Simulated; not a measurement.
**The cluster In2As (doublet): one molecule under many settings**

Aim: run the cluster In2As (doublet) under a spread of inputs, and see what each costs and gives.

Method: the settings change from run to run; program: unnamed code, Gaussian basis.

4 further runs of the same task are left out: 4 set aside as unsound or not needed. Runs told in other sessions of the task aren't counted.

## (1) The relaxed structure

An earlier PBE-D4 in a triple-zeta def2 set relaxation fixed the geometry. In takes a core potential in def2 sets; no spin-orbit term is included.

3 atoms, charge 0, spin multiplicity 2.

Atoms are counted from 1 here; the program's logs count them from 0.

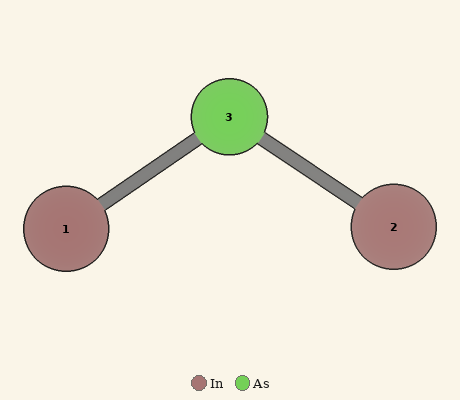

The geometry (indium brown, arsenic green); atoms are numbered from 1 in the order of the file.

## (2) revPBE0/def2-TZVPD

This run has coordinates scaled by 0.92, D3(BJ) with three-body dispersion.

in.yaml reads:

```yaml
crystal:
  periodic: [false, false, false]
  atoms:
    - {symbol: In, position_ang: [1.198413, -0.545780, 1.643409]}
    - {symbol: In, position_ang: [-0.787970, -0.232406, -1.939083]}
    - {symbol: As, position_ang: [-0.410443, 0.778177, 0.295674]}
basis:
  gaussian: {orbitals: def2-TZVPD}
magnetization: {spin_polarized: true, initial_magnetization: 1}
hamiltonian: {xc: {name: revPBE0}, dispersion: d3bjatm}
scf: {omitted_lower_state_checks: [starts]}
```

On the command line:

```bash
> dft run in.yaml --threads 4 --pin off --events-out ev --progress --plain --max-ram 3916MiB
```

Output:

```text
Functional definition: revPBE0
  name "revPBE0"
  cite "Zhang & Yang, Phys. Rev. Lett. 80, 890 (1998) doi:10.1103/PhysRevLett.80.890"
  cite "Adamo & Barone, J. Chem. Phys. 110, 6158 (1999) doi:10.1063/1.478522"
  cite "Perdew, Burke & Ernzerhof, Phys. Rev. Lett. 77, 3865 (1996) doi:10.1103/PhysRevLett.77.3865"
  parameter a = 0.25
  parameter kappa = 1.245
  parameter beta = 0.06672455060314922
  exchange = (1 - a)*pbe_x(kappa = kappa, mu = beta*pi^2/3) + a*exact_x
  correlation = pbe_c(beta = beta)
these checks for a lower state are left out or cut short: starts
1463 factors; their error is unknown
mean field evaluation 1: about -71184.4310 eV, gradient 2.0e1 eV
mean field evaluation 2: about -71169.2194 eV, gradient 5.0e1 eV
mean field evaluation 4: about -71187.6318 eV, gradient 1.9e0 eV
mean field evaluation 8: about -71187.6447 eV, gradient 1.1e-1 eV
mean field evaluation 16: about -71187.9774 eV, gradient 2.0e-3 eV
mean field evaluation 32: about -71187.9774 eV, gradient 2.0e-5 eV
mean field -71187.97736802 eV, -2616.1099153306 hartree, gradient 8.3e-6 eV, S^2 0.770826; 0 other end points of the search recorded, 0 dependent functions left out
reference -71187.97741300 eV, -2616.1099169835 hartree; 38, 37 occupied and 128, 129 virtual orbitals, 1463 factors
Total energy: -71188.24271319 eV, -2616.1196665857 hartree
Checks for a lower state left out: starts
```

Wall time 15 s (4 threads of Arm Neoverse V2, shared host); peak memory 1 GiB.

⟨S²⟩ 0.771.

## (3) r2SCAN/def2-SVP

Set apart from the defaults: charge +1, multiplicity 1, atoms shaken by 0.03 Å, D3(BJ) dispersion, high accuracy.

in.yaml reads:

```yaml
crystal:
  periodic: [false, false, false]
  atoms:
    - {symbol: In, position_ang: [1.323174, -0.573700, 1.809579]}
    - {symbol: In, position_ang: [-0.820874, -0.250674, -2.041601]}
    - {symbol: As, position_ang: [-0.474006, 0.813107, 0.318285]}
basis:
  gaussian: {orbitals: def2-SVP}
total_charge: 1
hamiltonian: {xc: {name: r2SCAN}, dispersion: d3bj}
accuracy: high
scf: {omitted_lower_state_checks: [starts]}
output: {forces: true}
```

Same command.

Output, cut to the lines that bear on the results:

```text
Warning: the engine holds no damping parameters fitted to this dispersion correction and functional, so the run takes those fitted to r2scan beside the three-body term, which d3bj leaves out (hamiltonian.dispersion, under Limitations)
Functional definition: r2SCAN
  name "r2SCAN"
  cite "Furness, Kaplan, Ning, Perdew & Sun, J. Phys. Chem. Lett. 11, 8208 (2020) doi:10.1021/acs.jpclett.0c02405"
  cite "Furness, Kaplan, Ning, Perdew & Sun, J. Phys. Chem. Lett. 11, 9248 (2020) doi:10.1021/acs.jpclett.0c03077"
  parent r2scan
[...]
1827 factors; integrals over basis functions are off by at most 4.2e-9 eV
[...]
mean field -71178.24852071 eV, -2615.7523867864 hartree, gradient 2.9e-8 eV, S^2 0.000000; 0 other end points of the search recorded, 0 dependent functions left out
[...]
reference -71178.24852146 eV, -2615.7523868139 hartree; 37, 37 occupied and 47, 47 virtual orbitals, 1827 factors
Total energy: -71178.28263476 eV, -2615.7536404548 hartree
Atom 0 at     1.323174    -0.573700     1.809579 Å, force     0.200893    -0.179652     0.128367 eV/Å
Atom 1 at    -0.820874    -0.250674    -2.041601 Å, force     0.002043    -0.121355    -0.184709 eV/Å
Atom 2 at    -0.474006     0.813107     0.318285 Å, force    -0.202936     0.301008     0.056342 eV/Å
Dipole moment:     0.042151    -0.154922    -0.155502 e Å
Checks for a lower state left out: starts
```

Wall time 7 s (4 threads of Arm Neoverse V2, shared host).

Largest force 0.367 eV/Å.

## (4) B3LYP5/x2c-TZVPPall

Set apart from the defaults: charge +1, multiplicity 1, a grid of angular degree 11.

in.yaml reads:

```yaml
crystal:
  periodic: [false, false, false]
  atoms:
    - {symbol: In, position_ang: [1.302623, -0.593240, 1.786314]}
    - {symbol: In, position_ang: [-0.856489, -0.252615, -2.107699]}
    - {symbol: As, position_ang: [-0.446134, 0.845845, 0.321385]}
basis:
  gaussian: {orbitals: x2c-TZVPPall, final_grid: {core_spheres: 5, valence_spheres: 4, degree: 11}}
total_charge: 1
hamiltonian: {xc: {name: B3LYP5}}
```

Same command.

Output, cut to the lines that bear on the results:

```text
Functional definition: B3LYP5
  name "B3LYP5"
  cite "Stephens, Devlin, Chabalowski & Frisch, J. Phys. Chem. 98, 11623 (1994) doi:10.1021/j100096a001"
  cite "Becke, Phys. Rev. A 38, 3098 (1988) doi:10.1103/PhysRevA.38.3098"
  cite "Lee, Yang & Parr, Phys. Rev. B 37, 785 (1988) doi:10.1103/PhysRevB.37.785"
  cite "Vosko, Wilk & Nusair, Can. J. Phys. 58, 1200 (1980) doi:10.1139/p80-159"
[...]
1514 factors; integrals over basis functions are off by at most 7.7e-4 eV
[...]
mean field -381566.76763882 eV, -14022.3200754824 hartree, gradient 8.4e-6 eV, S^2 0.000000; 11 other end points of the search recorded, 0 dependent functions left out
reference -381566.76783830 eV, -14022.3200828131 hartree; 65, 65 occupied and 103, 103 virtual orbitals, 1514 factors
Total energy: -381566.76783830 eV, -14022.3200828131 hartree
Relativity: scalar
```

Wall time 25 s (4 threads of Arm Neoverse V2, shared host); peak memory 0.69 GiB.

## (5) PBE0/def2-TZVPP

in.yaml reads:

```yaml
crystal:
  periodic: [false, false, false]
  atoms:
    - {symbol: In, position_ang: [1.302623, -0.593240, 1.786314]}
    - {symbol: In, position_ang: [-0.856489, -0.252615, -2.107699]}
    - {symbol: As, position_ang: [-0.446134, 0.845845, 0.321385]}
basis:
  gaussian: {orbitals: def2-TZVPP}
magnetization: {spin_polarized: true, initial_magnetization: 1}
hamiltonian: {xc: {name: PBE0}}
scf: {omitted_lower_state_checks: [starts]}
output: {forces: true}
```

Launched as before.

Output, cut to the lines that bear on the results:

```text
Functional definition: PBE0
  name "PBE0"
  cite "Adamo & Barone, J. Chem. Phys. 110, 6158 (1999) doi:10.1063/1.478522"
  cite "Perdew, Burke & Ernzerhof, Phys. Rev. Lett. 77, 3865 (1996) doi:10.1103/PhysRevLett.77.3865"
  parent pbe
[...]
1306 factors; integrals over basis functions are off by at most 1.0e-3 eV
[...]
mean field -71182.86343814 eV, -2615.9219818737 hartree, gradient 5.1e-6 eV, S^2 0.755566; 0 other end points of the search recorded, 0 dependent functions left out
[...]
reference -71182.86347297 eV, -2615.9219831540 hartree; 38, 37 occupied and 110, 111 virtual orbitals, 1306 factors
Total energy: -71182.86347297 eV, -2615.9219831540 hartree
Atom 0 at     1.302623    -0.593240     1.786314 Å, force    -0.093916     0.078444    -0.076990 eV/Å
Atom 1 at    -0.856489    -0.252615    -2.107699 Å, force     0.020751     0.060488     0.130009 eV/Å
Atom 2 at    -0.446134     0.845845     0.321385 Å, force     0.073165    -0.138932    -0.053019 eV/Å
Dipole moment:     0.159694    -0.302826    -0.115118 e Å
Checks for a lower state left out: starts
```

It took 13 s on 4 threads of Arm Neoverse V2, shared host; peak memory 0.6 GiB.

Largest force 0.166 eV/Å, dipole 1.73 D, ⟨S²⟩ 0.756.

## (6) All runs side by side

| level | charge | multiplicity | geometry | functions | energy (eV) | time |
| --- | --- | --- | --- | --- | --- | --- |
| revPBE0/def2-TZVPD | 0 | 2 | scaled | 166 | -71188.243 | 15 s |
| r2SCAN/def2-SVP | 1 | 1 | shaken | 84 | -71178.283 | 7 s |
| B3LYP5/x2c-TZVPPall | 1 | 1 | relaxed | 168 | -381566.768 | 25 s |
| PBE0/def2-TZVPP | 0 | 2 | relaxed | 148 | -71182.863 | 13 s |

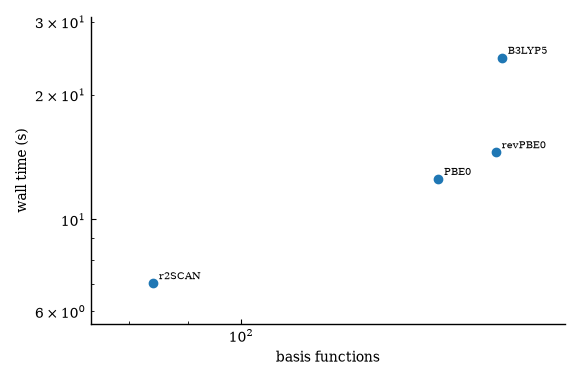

Wall time against the number of basis functions (shared host).

## (7) Summary of results

| quantity | value |
| --- | --- |
| runs | 4 |
| quickest | r2SCAN/def2-SVP, 7 s |
| slowest | B3LYP5/x2c-TZVPPall, 25 s |

What this shows: The runs differ in state or geometry as well as level, so their energies can't be set against each other. Run time spans a factor of 3, from r2SCAN/def2-SVP to B3LYP5/x2c-TZVPPall. The jobs differ in tasks and options as well as level. At the PBE-D4/def2-TZVP geometry and in the same state, the sound runs without point charges leave forces up to 0.17 eV/Å (PBE0/def2-TZVPP).
